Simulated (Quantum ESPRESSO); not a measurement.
# TaGe₂ seen along its three axes

TaGe₂ in the hexagonal space group P6₂22, with a = 4.941 Å and c = 6.739 Å. Cell and atoms were relaxed with PBEsol in Quantum ESPRESSO.

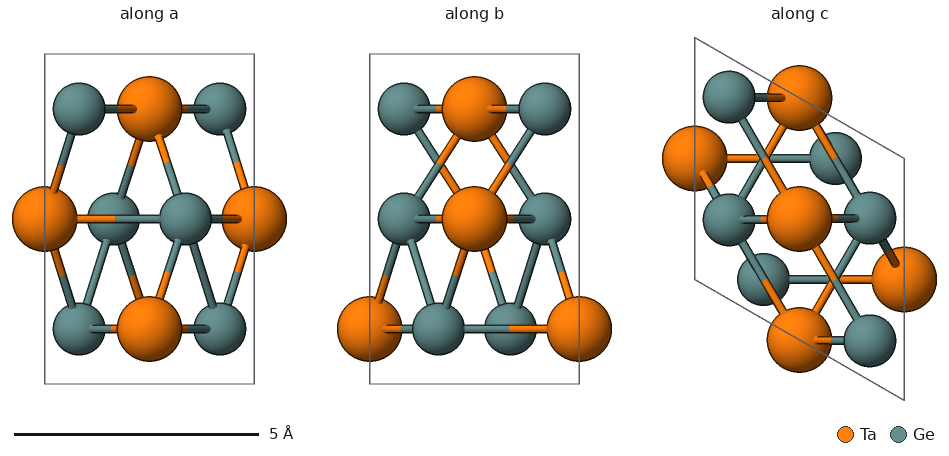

Down c the outline of the cell is a rhombus with angles of 60° and 120°, 4.94 Å on a side. The other two views show the cell's height c = 6.74 Å.

The run (Quantum ESPRESSO's pw.x, cell relaxation, PBEsol, TaGe2, 9 atoms, k-mesh 6×6×4, cutoff 1061.2 eV) took 11 min on 4 MPI ranks of Arm Neoverse V1, shared host.

[This study's Quantum ESPRESSO runs used version 7.5.]
